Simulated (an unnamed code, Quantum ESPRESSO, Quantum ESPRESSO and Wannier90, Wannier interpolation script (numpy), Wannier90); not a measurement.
# PdPt: spin Hall conductivity from Wannier functions

Wanted: a Wannier model of PdPt with spin–orbit coupling and its spin Hall conductivity.

Calculated with Quantum ESPRESSO and Wannier90; PBE, plane waves, spinors with spin–orbit coupling; Wannier interpolation.

In doubt: a PseudoDojo file used here is known to give poor structures and forces, which bears on pressures, cells, forces and phonons.

**1. The structure**

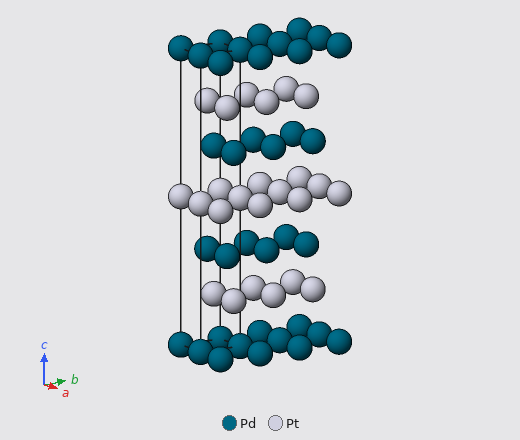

The cell as given, slightly off an axis (palladium blue, platinum light grey). 2×3×1 cells are drawn. This picture shows the conventional cell, with its axes. Some periodic images of atoms are drawn too.

The cell is taken from the Materials Project. The cell comes from a database of computed structures and need not be a phase that has been made.

**2. Self-consistent run**

Without spin–orbit coupling the spin Hall conductivity of a non-magnetic crystal vanishes, so the run uses two-component states. It also sets the energy scale for the windows of the Wannier step.

The input, scf.in:

```
&control
  calculation = 'scf', prefix = 'w', outdir = './tmp', pseudo_dir = './pseudo'
/
&system
  ibrav = 0, nat = 2, ntyp = 2
  ecutwfc = 71
  occupations = 'smearing', smearing = 'fd', degauss = 0.003675
  nbnd = 55
  noncolin = .true., lspinorb = .true.
/
&electrons
  conv_thr = 1e-09, mixing_beta = 0.4, mixing_mode = 'plain', electron_maxstep = 100
/
CELL_PARAMETERS angstrom
 1.38340130 0.79870711 4.56036687
 -1.38340130 0.79870711 4.56036687
 0.00000000 -1.59741422 4.56036687
ATOMIC_SPECIES
 Pd 1.0 Pd.upf
 Pt 1.0 Pt.upf
ATOMIC_POSITIONS crystal
 Pd 0.00000000 0.00000000 0.00000000
 Pt 0.50000000 0.50000000 0.50000000
K_POINTS automatic
 9 9 9 0 0 0
```

Launch:

```bash
OMP_NUM_THREADS=1 mpirun -n 4 pw.x -nk 4 -in scf.in > scf.out
```

Output:

```text
[excerpt: banner, timings and solver notes left out]
Program PWSCF v.7.5 starts
     bravais-lattice index     =            0
     lattice parameter (alat)  =       9.1312  a.u.
     unit-cell volume          =     204.0250 (a.u.)^3
     number of atoms/cell      =            2
     number of atomic types    =            2
     number of electrons       =        36.00
     number of Kohn-Sham states=           55
     kinetic-energy cutoff     =      71.0000  Ry
     charge density cutoff     =     284.0000  Ry
     scf convergence threshold =      1.0E-09
     mixing beta               =       0.4000
     number of iterations used =            8  plain     mixing
     Exchange-correlation= PBE
                           (   1   4   3   4   0   0   0)
     Non magnetic calculation with spin-orbit
     celldm(1)=   9.131245  celldm(2)=   0.000000  celldm(3)=   0.000000
     celldm(4)=   0.000000  celldm(5)=   0.000000  celldm(6)=   0.000000
     crystal axes: (cart. coord. in units of alat)
               a(1) = (   0.286297   0.165294   0.943775 )
               a(2) = (  -0.286297   0.165294   0.943775 )
               a(3) = (   0.000000  -0.330587   0.943775 )
     reciprocal axes: (cart. coord. in units 2 pi/alat)
               b(1) = (  1.746437  1.008306  0.353191 )
               b(2) = ( -1.746437  1.008306  0.353191 )
               b(3) = (  0.000000 -2.016612  0.353191 )
     PseudoPot. # 1 for Pd read from file:
     ./pseudo/Pd.upf
     Pseudo is Norm-conserving + core correction, Zval = 18.0
     Generated using ONCVPSP code by D. R. Hamann
     PseudoPot. # 2 for Pt read from file:
     ./pseudo/Pt.upf
     Pseudo is Norm-conserving + core correction, Zval = 18.0
     Generated using ONCVPSP code by D. R. Hamann
     atomic species   valence    mass     pseudopotential
     Pd               18.00     1.00000     Pd( 1.00)
     Pt               18.00     1.00000     Pt( 1.00)
     12 Sym. Ops., with inversion, found
   Cartesian axes
     site n.     atom                  positions (alat units)
         1        Pd     tau(   1) = (   0.0000000   0.0000000   0.0000000  )
         2        Pt     tau(   2) = (   0.0000000   0.0000000   1.4156630  )
     number of k points=    85  Fermi-Dirac smearing, width (Ry)=  0.0037
                       cart. coord. in units 2pi/alat
        k(    1) = (   0.0000000   0.0000000   0.0000000), wk =   0.0013717
        k(    2) = (   0.0000000  -0.2240680   0.0392435), wk =   0.0082305
[... cut ...]
   -27.2112 -27.2112 -27.1773 -27.1773 -27.0765 -27.0765 -27.0053 -27.0053
    14.8370  14.8370  16.1927  16.1927  16.6033  16.6033  17.2178  17.2178
    17.9186  17.9186  18.6734  18.6734  19.0565  19.0565  19.4889  19.4889
    19.7031  19.7031  20.5112  20.5112  21.0755  21.0755  21.7773  21.7773
    34.4435  34.4435  35.3022  35.3022  36.9583  36.9583  38.3033  38.3033
    38.9129  38.9129  40.5740  40.5740  41.4770  41.4770  43.5079
          k = 0.0000 0.0000 0.4709 (  2040 PWs)   bands (ev):
   -76.9065 -76.9065 -62.7778 -62.7778 -42.1147 -42.1147 -31.5297 -31.5297
   -27.1614 -27.1614 -27.1011 -27.1011 -27.0110 -27.0110 -26.9468 -26.9468
    13.4242  13.4242  15.6492  15.6492  17.4062  17.4062  17.4933  17.4933
    18.1323  18.1323  18.5339  18.5339  18.5920  18.5920  18.9185  18.9185
    19.9125  19.9125  20.1627  20.1627  20.1951  20.1951  20.6554  20.6554
    33.8509  33.8509  36.0580  36.0580  37.4657  37.4657  39.6586  39.6586
    42.9646  42.9646  44.0352  44.0352  44.4978  44.4978  44.7952
          k =-0.0000 1.7925 0.1570 (  2049 PWs)   bands (ev):
   -76.9038 -76.9038 -62.7739 -62.7739 -42.1231 -42.1231 -31.5400 -31.5400
   -27.1545 -27.1545 -27.1340 -27.1340 -27.0368 -27.0368 -26.9666 -26.9666
    13.8924  13.8924  15.9667  15.9667  17.1582  17.1582  17.3179  17.3179
    17.8831  17.8831  18.5667  18.5667  18.7536  18.7536  19.0731  19.0731
    19.6894  19.6894  19.9529  19.9529  20.6252  20.6252  21.1014  21.1014
    34.6609  34.6609  35.7303  35.7303  37.8930  37.8930  39.3332  39.3332
    41.0936  41.0936  41.7729  41.7729  42.8780  42.8782  43.8036
     the Fermi energy is    21.3711 ev
!    total energy              =    -532.59476082 Ry
     estimated scf accuracy    <          6.5E-10 Ry
     smearing contrib. (-TS)   =      -0.00171218 Ry
     internal energy E=F+TS    =    -532.59304864 Ry
     The total energy is F=E-TS. E is the sum of the following terms:
     one-electron contribution =    -132.61560640 Ry
     hartree contribution      =      90.61738276 Ry
     xc contribution           =     -90.04342071 Ry
     ewald contribution        =    -400.55140430 Ry
     convergence has been achieved in  12 iterations
     XML data file, charge density, pseudopotentials, collected wavefunctions
     Called by init_run:
     Called by electrons:
     Called by c_bands:
     Called by *egterg:
     Called by h_psi:
                                        0.00s GPU  (     792 calls)
     General routines
     Parallel routines
=------------------------------------------------------------------------------=
   JOB DONE.
=------------------------------------------------------------------------------=
=------------------------------------------------------------------------------=
   JOB DONE.
=------------------------------------------------------------------------------=
```

It took 2 min on 4 MPI ranks of AMD EPYC 7B13 (Zen 3), shared host.

Read from the output:

```yaml
fermi_energy: 21.37 eV
```

The run, held to time reversal, converged; its Fermi energy lies at 21.37 eV on this program's zero.

**3. Reference path**

A path that lies mostly off the mesh serves as the test of the interpolation.

The input, bands.in:

```
&control
  calculation = 'bands', prefix = 'w', outdir = './tmp', pseudo_dir = './pseudo', verbosity = 'low'
/
&system
  ibrav = 0, nat = 2, ntyp = 2
  ecutwfc = 71
  occupations = 'smearing', smearing = 'fd', degauss = 0.003675
  nbnd = 55
  noncolin = .true., lspinorb = .true.
/
&electrons
  conv_thr = 1e-09, mixing_beta = 0.4, mixing_mode = 'plain', electron_maxstep = 100, diago_full_acc = .true.
/
CELL_PARAMETERS angstrom
 1.38340130 0.79870711 4.56036687
 -1.38340130 0.79870711 4.56036687
 0.00000000 -1.59741422 4.56036687
ATOMIC_SPECIES
 Pd 1.0 Pd.upf
 Pt 1.0 Pt.upf
ATOMIC_POSITIONS crystal
 Pd 0.00000000 0.00000000 0.00000000
 Pt 0.50000000 0.50000000 0.50000000
K_POINTS crystal_b
6
 0.00000000 0.00000000 0.00000000 10
 0.50000000 0.50000000 0.50000000 10
 0.81288376 0.18711624 0.50000000 10
 0.50000000 -0.18711624 0.18711624 10
 0.50000000 0.00000000 0.00000000 10
 0.00000000 0.00000000 0.00000000 10
```

Launch:

```bash
OMP_NUM_THREADS=1 mpirun -n 4 pw.x -nk 4 -in bands.in > bands.out
```

Output:

```text
[excerpt: banner, timings and solver notes left out]
[banner, memory and clock lines left out]
     bravais-lattice index     =            0
     lattice parameter (alat)  =       9.1312  a.u.
     unit-cell volume          =     204.0250 (a.u.)^3
     number of atoms/cell      =            2
     number of atomic types    =            2
     number of electrons       =        36.00
     number of Kohn-Sham states=           55
     kinetic-energy cutoff     =      71.0000  Ry
     charge density cutoff     =     284.0000  Ry
     Exchange-correlation= PBE
[...]
-76.9066 -76.9066 -62.7775 -62.7775 -42.1151 -42.1151 -31.5304 -31.5304
   -27.3015 -27.3015 -27.0255 -27.0255 -26.9547 -26.9547 -26.9318 -26.9318
    12.4464  12.4464  15.2489  15.2489  17.2257  17.2257  17.8468  17.8468
    18.2613  18.2613  18.2702  18.2702  18.5393  18.5393  20.0246  20.0246
    20.0378  20.0378  21.1427  21.1427  21.4689  21.4689  21.5869  21.5869
    27.8087  27.8087  36.4192  36.4192  37.5755  37.5755  40.8001  40.8001
    41.6944  41.6944  41.7772  41.7772  42.2636  42.2636  42.4479
     XML data file, pseudopotentials, collected wavefunctions
                                        0.00s GPU  (     512 calls)
                                        0.00s GPU  (     512 calls)
```

Elapsed: 42 s, on 4 MPI ranks.

**4. States on the Wannier mesh**

This interface needs every point of a uniform mesh, without symmetry, and many empty states for the outer window.

The input, nscf.in:

```
&control
  calculation = 'nscf', prefix = 'w', outdir = './tmp', pseudo_dir = './pseudo', verbosity = 'low'
/
&system
  ibrav = 0, nat = 2, ntyp = 2
  ecutwfc = 71
  occupations = 'smearing', smearing = 'fd', degauss = 0.003675
  nbnd = 90
  noncolin = .true., lspinorb = .true.
  nosym = .true., noinv = .true.
/
&electrons
  conv_thr = 1e-09, mixing_beta = 0.4, mixing_mode = 'plain', electron_maxstep = 100, diago_full_acc = .true.
/
CELL_PARAMETERS angstrom
 1.38340130 0.79870711 4.56036687
 -1.38340130 0.79870711 4.56036687
 0.00000000 -1.59741422 4.56036687
ATOMIC_SPECIES
 Pd 1.0 Pd.upf
 Pt 1.0 Pt.upf
ATOMIC_POSITIONS crystal
 Pd 0.00000000 0.00000000 0.00000000
 Pt 0.50000000 0.50000000 0.50000000
K_POINTS crystal
216
 0.0000000000 0.0000000000 0.0000000000 0.00462963
 0.0000000000 0.0000000000 0.1666666667 0.00462963
 0.0000000000 0.0000000000 0.3333333333 0.00462963
 ... (the rest of the uniform mesh)
```

Launch:

```bash
OMP_NUM_THREADS=1 mpirun -n 4 pw.x -nk 4 -in nscf.in > nscf.out
```

Output:

```text
[excerpt: banner, timings and solver notes left out]
[banner, memory and clock lines left out]
     bravais-lattice index     =            0
     lattice parameter (alat)  =       9.1312  a.u.
     unit-cell volume          =     204.0250 (a.u.)^3
     number of atoms/cell      =            2
     number of atomic types    =            2
     number of electrons       =        36.00
     number of Kohn-Sham states=           90
     kinetic-energy cutoff     =      71.0000  Ry
     charge density cutoff     =     284.0000  Ry
[...]
Dense  grid:    16463 G-vectors     FFT dimensions: (  50,  50,  50)
     The potential is recalculated from file :
     ./tmp/w.save/charge-density
     Starting wfcs are   38 randomized atomic wfcs +   52 random wfcs
     Band Structure Calculation
     End of band structure calculation
     Number of k-points >= 100: set verbosity='high' to print the bands.
     the Fermi energy is    21.3387 ev
     (compare with:    21.3711 eV, computed in scf)
     XML data file, pseudopotentials, collected wavefunctions
                                        0.00s GPU  (    1978 calls)
                                        0.00s GPU  (    1978 calls)
```

Run time: 5.5 min. Hardware: 4 MPI ranks.

**5. The interface to Wannier90**

Overlaps between neighbouring points give spreads and the position operator; the spin matrices serve the spin current.

The input, pw2wan.in:

```
&inputpp
  outdir = './tmp', prefix = 'w', seedname = 'w'
  write_mmn = .true., write_amn = .true., write_spn = .true., spn_formatted = .true.
/
```

Launch:

```bash
OMP_NUM_THREADS=1 mpirun -n 4 pw2wannier90.x -in pw2wan.in > pw2wannier90.out
```

Output:

```text
[excerpt: banner, timings and solver notes left out]
[banner, memory and clock lines left out]
     Reading nscf_save data
     ./tmp/w.save/
     IMPORTANT: XC functional enforced from input :
     Exchange-correlation= PBE
                           (   1   4   3   4   0   0   0)
     Any further DFT definition will be discarded
     Please, verify this is what you really want
     Reading collected, re-writing distributed wavefunctions
      Spin CASE ( non-collinear )
  Wannier mode is: standalone
  -----------------
  *** Reading nnkp
  -----------------
[...]
0.000000    0.000000    0.000000  1  1  1    1.000000
[... cut ...]
  *** Compute  A projections
  Number of local k points =      216
  AMN calculated
  ---------------
  *** Compute  M
  ---------------
  Number of local k points =      216
  MMN calculated
  ------------------
  *** Compute  Spin
  ------------------
  Number of local k points =      216
  SPIN calculated
  *** Orbital terms are not computed
  *** SHC terms are not computed
  ----------------
  *** Write bands
  ----------------
  *** Plot info is not printed
  *** Parity info is not printed
  ------------
  *** Stop pp
  ------------
     Internal routines:
     Internal routines:
```

Elapsed: 75 s, on 4 MPI ranks; 5 min of CPU time.

**6. A changed input**

This run tests a mistake that is easy to make.

The input, w.win:

```
num_wann = 36
num_bands = 74
exclude_bands = 1-16
dis_win_max = 64.24
dis_froz_max = 45.43
dis_num_iter = 200
dis_conv_tol = 1e-7
dis_mix_ratio = 0.8
num_iter = 200
conv_tol = 1e-6
conv_window = 4
num_print_cycles = 50
guiding_centres = true
spinors = true
spn_formatted = true
write_u_matrices = true
begin projections
f=0.000000,0.000000,0.000000:s;p;d
f=0.500000,0.500000,0.500000:s;p;d
end projections
begin unit_cell_cart
ang
 1.38340130 0.79870711 4.56036687
 -1.38340130 0.79870711 4.56036687
 0.00000000 -1.59741422 4.56036687
end unit_cell_cart
begin atoms_frac
Pd 0.00000000 0.00000000 0.00000000
Pt 0.50000000 0.50000000 0.50000000
end atoms_frac
mp_grid = 6 6 6
begin kpoints
 0.0000000000 0.0000000000 0.0000000000
 0.0000000000 0.0000000000 0.1666666667
 0.0000000000 0.0000000000 0.3333333333
 ... (the rest of the uniform mesh)
end kpoints
```

Launch:

```bash
OMP_NUM_THREADS=1 wannier90.x w > wannier90_bad.out
```

Output:

```text
[excerpt: banners, tables of k-points and intermediate centres left out]
                                    SYSTEM
                                    ------
                              Lattice Vectors (Ang)
                    a_1     1.383401   0.798707   4.560367
                    a_2    -1.383401   0.798707   4.560367
                    a_3     0.000000  -1.597414   4.560367
                   Unit Cell Volume:      30.23338  (Ang^3)
                        Reciprocal-Space Vectors (Ang^-1)
                    b_1     2.270919   1.311116   0.459260
                    b_2    -2.270919   1.311116   0.459260
                    b_3     0.000000  -2.622232   0.459260
 *----------------------------------------------------------------------------*
 |   Site       Fractional Coordinate          Cartesian Coordinate (Ang)     |
 +----------------------------------------------------------------------------+
 | pd   1   0.00000   0.00000   0.00000   |    0.00000   0.00000   0.00000    |
 | pt   1   0.50000   0.50000   0.50000   |    0.00000   0.00000   6.84055    |
 *----------------------------------------------------------------------------*
                                ------------
                                K-POINT GRID
[... cut ...]
 | The following shells are used:                       1,  2                 |
 +----------------------------------------------------------------------------+
 |                        Shell   # Nearest-Neighbours                        |
 |                        -----   --------------------                        |
 |                          1               2                                 |
 |                          2               6                                 |
 +----------------------------------------------------------------------------+
 | Completeness relation is fully satisfied [Eq. (B1), PRB 56, 12847 (1997)]  |
 +----------------------------------------------------------------------------+
 |                  b_k Vectors (Ang^-1) and Weights (Ang^2)                  |
 |                  ----------------------------------------                  |
 |            No.         b_k(x)      b_k(y)      b_k(z)        w_b           |
 |            ---        --------------------------------     --------        |
 +----------------------------------------------------------------------------+
 |                           b_k Directions (Ang^-1)                          |
 |                           -----------------------                          |
 |            No.           x           y           z                         |
 |            ---        --------------------------------                     |
 +----------------------------------------------------------------------------+
 Starting a new Wannier90 calculation ...
 Reading overlaps from w.mmn
 Reading projections from w.amn
 *------------------------------- DISENTANGLE --------------------------------*
 +----------------------------------------------------------------------------+
 |                              Energy  Windows                               |
 |                              ---------------                               |
 |                   Outer:   12.44644  to   64.24000  (eV)                   |
 |                   Inner:   12.44644  to   45.43000  (eV)                   |
 +----------------------------------------------------------------------------+
 ERROR AT K-POINT    1 THERE ARE 40 BANDS INSIDE THE INNER WINDOW AND ONLY36 TARGET BANDS
BANDS: (eV)  12.44644   12.44644   15.24894   15.24894   17.22575   17.22575   17.84681   17.84681   18.26132   18.26132
  18.27019   18.27019   18.53934   18.53934   20.02462   20.02462   20.03780   20.03780   21.14266   21.14266
  21.46888   21.46888   21.58687   21.58687   27.80869   27.80869   36.41925   36.41925   37.57547   37.57547
  40.80006   40.80006   41.69439   41.69439   41.77720   41.77720   42.26362   42.26362   42.44785   42.44785
  47.27274   47.27274   48.59766   48.59766   48.94751   48.94751   50.33451   50.33451   52.06174   52.06174
  52.37807   52.37807   53.01540   53.01540   53.70324   53.70324   56.46923   56.46923   56.62228   56.62228
  56.91661   56.91661   57.97462   57.97462   58.49587   58.49587   61.64989   61.64989   61.77258   61.77258
 Exiting.......
 dis_windows: More states in the frozen window than target WFs
 (rank: 0)
```

The input was rejected at the start.

The program's message: “dis_windows: More states in the frozen window than target WFs”

The fault put into the input: more frozen states than functions.

Every frozen state needs a function of its own, and at some k-point this window holds more states than there are functions. The top of the frozen window has to come down.

[end of part 1 of 3]

[Logs and program files are shortened in this print: banners, set-up blocks, solver, clock and traceback lines can be left out without a mark of their own.]

[Logs are printed without paths, hosts, clocks, repeated set-up lines and the standing remarks that a program may print on its own settings, such as how far it seeks lower states.]

[Hosts, paths, dates, database ids (printed as entryN), source tags and the programs' standing remarks are cut or masked in the printed files.]

[Where a cell is said to come from a database of computed structures, the database is the Materials Project.]

[Lattice constants of own cells that a recipe calls measured were typed without a cited source.]
